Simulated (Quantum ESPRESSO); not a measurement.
## HfN: pressure against volume, fitted and tested on a withheld row

The database entry behind the starting cell differs from later determinations by our own check (about 0.3 % short), so it need not match the best structure at ambient conditions.

System: HfN, 1 Hf and 1 N in the cell, space group Fm-3m. From the study “HfN (Fm-3m): mode Grüneisen parameters from a pressure series”.

Method: DFT PBEsol, scalar-relativistic, plane waves, PseudoDojo norm-conserving pseudopotentials (Quantum ESPRESSO 7.5). Settings shared by all rows: cutoff 92 Ry, 16×16×16 k-mesh, Marzari-Vanderbilt occupations, smearing width 0.02 Ry, SCF threshold 1.00e-12 Ry. This run has no spin polarisation although its electron count is odd.

Each row is one run; the cell is scaled evenly and the fractional positions agree within 0.0002.

Results; the value marked ? is withheld (times on 8 MPI ranks of Arm Neoverse V1, shared host):

| volume (Å³/atom) | pressure (GPa) | time |
| --- | --- | --- |
| 10.693 | 19.99 | 14 s |
| 10.812 | 15.99 | 16 s |
| 10.937 | 11.99 | 16 s |
| 11.071 | ? | 16 s |
| 11.213 | 3.99 | 17 s |
| 11.367 | -0.03 | 17 s |
| 11.53 | -4.00 | 17 s |

Q: Fit the rows given and predict the pressure at volume = 11.071 Å³/atom.

**Law.** The bulk modulus is B = −dP/d ln V, and it changes with volume, so the pressure is fitted as a parabola in u = ln(V/11.071). In symbols, P = c0 + c1 u + c2 u², with pressure in GPa.

**Fit.** Least squares on 6 rows gives c0 = 7.984, c1 = -322.098 and c2 = 673.016.

| volume (Å³/atom) | u | computed | fit | computed − fit |
| --- | --- | --- | --- | --- |
| 10.693 | -0.03474 | 19.99 | 19.986 | 0.004 |
| 10.812 | -0.023672 | 15.99 | 15.986 | 0.004 |
| 10.937 | -0.012178 | 11.99 | 12.006 | -0.016 |
| 11.213 | 0.012745 | 3.99 | 3.988 | 0.002 |
| 11.367 | 0.026385 | -0.03 | -0.046 | 0.016 |
| 11.53 | 0.040623 | -4.00 | -3.990 | -0.010 |

At V = 11.071, where u = 0, the slope gives B = −dP/d ln V = 322 GPa. The fit crosses zero pressure at u = 0.0262, V = 11.37 Å³/atom.

**Prediction.** At volume = 11.071 Å³/atom, u = 0, so the law predicts 7.984 GPa. The computed value is 7.99 GPa, within one unit of its last digit of the prediction. The row lies between fitted rows, so this is an interpolation. The miss is of the size of the rounding of the printed values.

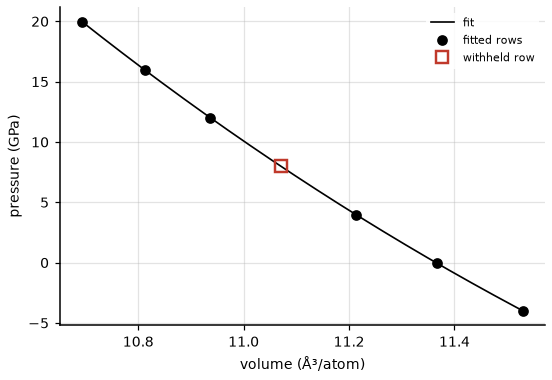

The rows, the fitted law and the withheld row.

[Hosts, paths, dates, database ids (printed as entryN), source tags and the programs' standing remarks are cut or masked in the printed files.]
